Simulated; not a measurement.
# Sn⁺ in [Kr] 4d10 5s2 5p1: an all-electron calculation

Wanted: eigenvalues, radial structure and energy terms of the tin ion Sn+.

Method: scalar-relativistic Kohn-Sham, PBE, spin-polarised, spherical densities, finite nucleus; open shells are filled with parallel spins first. Code: a radial shooting solver on a logarithmic mesh, Libxc functionals.

### Step 1. What is computed

| Item | Value |
| --- | --- |
| element | tin (Z = 50) |
| charge | +1 |
| electrons | 49 |
| configuration | [Kr] 4d10 5s2 5p1 |
| nuclear rms radius | 4.6519 fm |

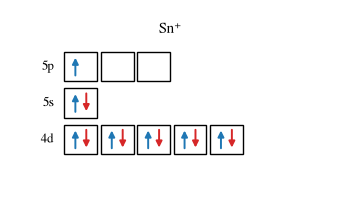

The shells outside the core, filled by Hund's rule for the drawing.

### Step 2. Self-consistent calculation

Settings of this run:

```text
Z 50
configuration [Kr] 4d10 5s2 5p1 6s0 4f0
relativity scalar-relativistic
functional pbe,pbe
spin polarised
nucleus finite rms 4.6519 fm
c 137.035999084
```

Q: Predict the outcome of this run.

The runs gave:

| quantity | value |
| --- | --- |
| total energy | -6176.79603 hartree |
| exchange-correlation share of it | 2.66 % |
| −T/E | 1.0440 |
| highest occupied level | 5p up, -10.619 eV |
| most extended occupied level | 5p up, <r> = 2.89 bohr |
| radius at density 0.001 e/bohr³ | 4.21 bohr |
| maxima of the radial density | 4 |
| ionisation energy, NIST | 14.633 (exp.) eV |

What this shows: The radial density shows 4 maxima for 5 occupied principal shells; where shells overlap, one shows as a shoulder or not at all. Relativity lifts −T/E to 1.044. The top level binds by 10.619 eV, 73 % of the NIST ionisation energy of 14.633 eV; the potential of a semilocal functional falls off too fast, so its top eigenvalue is too shallow. Open shells are spherical and high-spin; term and fine-structure splittings are not resolved. Spin-orbit splitting is averaged out at the scalar-relativistic level.

**Sources of the measured values.**

From NIST: ionisation energy of Sn⁺ 14.6331 eV.

Time and hardware: the run behind this took 0.22 s of wall time on one thread (processor not recorded).
